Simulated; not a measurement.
# Ti₃HN₃: single-point calculation (part 1 of 3)

The run: single-point calculation of Ti₃HN₃ (slab, 7 atoms in the cell). Method and program: DFT, PBE, plane waves, PAW, PAW set soft_1, spin-polarised.

The structure derives from an entry of the Crystallography Open Database. Some settings of this run were made unusual or wrong on purpose.

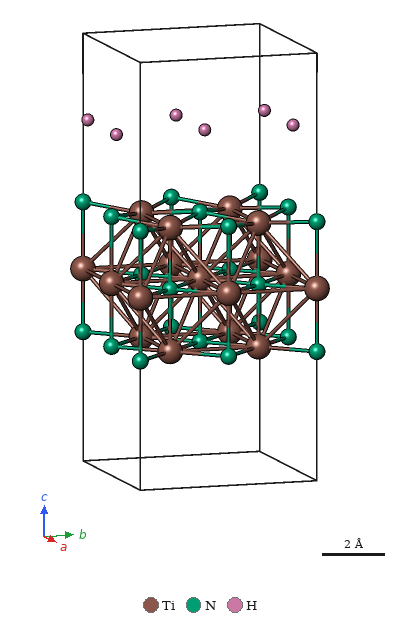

Fig. 1: The input geometry (ball-and-stick view of the 2 × 2 repeat of the cell, with the vacuum cut short, seen slightly off an axis). An atom can appear more than once, as a periodic image.

## Input
```yaml
crystal:
  lattice:
    - [3.0028555067, 0.0, 0.0]
    - [0.0, 3.0028555067, 0.0]
    - [0.0, 0.0, 21.2584945]
  atoms:
    - { symbol: Ti, position: [0.5, 0.5, 0.1881600788] }
    - { symbol: "N", position: [0.0, 0.0, 0.1881600788] }
    - { symbol: Ti, position: [0.0, 0.0, 0.2855700768] }
    - { symbol: "N", position: [0.5, 0.5, 0.2840070063] }
    - { symbol: Ti, position: [0.5, 0.5, 0.3789118937] }
    - { symbol: "N", position: [0.0, 0.0, 0.3884797439] }
    - { symbol: H, position: [0.1666666667, 0.0, 0.5187805985], spin: 1.0 }
basis:
  ecutwfc: 420
kpoints:
  mp_grid: { grid: [1, 1, 1] }
hamiltonian:
  xc: pbe
  pseudopotentials: { kind: paw, paw: { folder: soft_1 } }
scf:
  occupations: { method: gaussian, width: 0.1 }
  max_iter: 80
output:
  forces: true
  eigenvalues: true
magnetization:
  spin_polarized: true
efield:
  axis: 3
  dipole_correction: true
  ramp_width: 0.04
```

Launch command:
```bash
dft run input.yaml --threads 1 --pin off --max-ram 3072MiB --backend cpu --events-out ev --progress --plain --runs-dir out
```

## Log
```
Engine: dft, aarch64-unknown-linux-gnu
Pseudopotentials: kind: paw
Pseudopotential: Ti, paw, valence charge 12, recommended cutoff 420 eV (normal), [file]
Pseudopotential: N, paw, valence charge 5, recommended cutoff 420 eV (normal), [file]
Pseudopotential: H, paw, valence charge 1, recommended cutoff 420 eV (normal), [file]
Functional definition: PBE
  parameter kappa = 0.804
  parameter beta = 0.06672455060314922
  exchange = pbe_x(kappa = kappa, mu = beta*pi^2/3)
  correlation = pbe_c(beta = beta)
Crystal: 7 atoms, lattice volume = 191.691 Å³
Basis set: ecut = 420 eV, 3655 PW (Γ), exchange–correlation on 48×48×288 points (8 copies of the dense FFT grid, shifted against one another)
Bands: 34, of which v1, the nominal top of the filled ones, is band 26 counted from 1 (25 counted from 0)
Symmetry: 2 space group operations
k-points: 1
Non-local potential: Ti, projectors of the file, l = 0: 3, l = 1: 2, l = 2: 3, l = 3: 1
Non-local potential: N, projectors of the file, l = 0: 2, l = 1: 2, l = 2: 1
Non-local potential: H, projectors of the file, l = 0: 2, l = 1: 1
PAW form: soft (Blöchl's): semilocal exchange-correlation on the pseudo side does not see the compensation charge
PAW one-centre angular grid: Ti, 590 points (default); XC on 64 Gauss nodes
PAW one-centre angular grid: N, 110 points (default); XC on 64 Gauss nodes
PAW one-centre angular grid: H, 110 points (default); XC on 64 Gauss nodes
Starting moments: Σ|m| = 1 μB on 1 of 7 sites
Initial wavefunctions: pseudopotential atomic-orbital guess
Functional: x = pbe(κ = 0.804, μ = 0.2195149727645171), c = pbe(β = 0.06672455060314922)
```

Timing: the run behind this (7 atoms in its input) took 8.7 s (wall time) on one thread of Arm Neoverse V2, with a peak memory of 0.34 GiB. The host was shared, and the program was a development build.
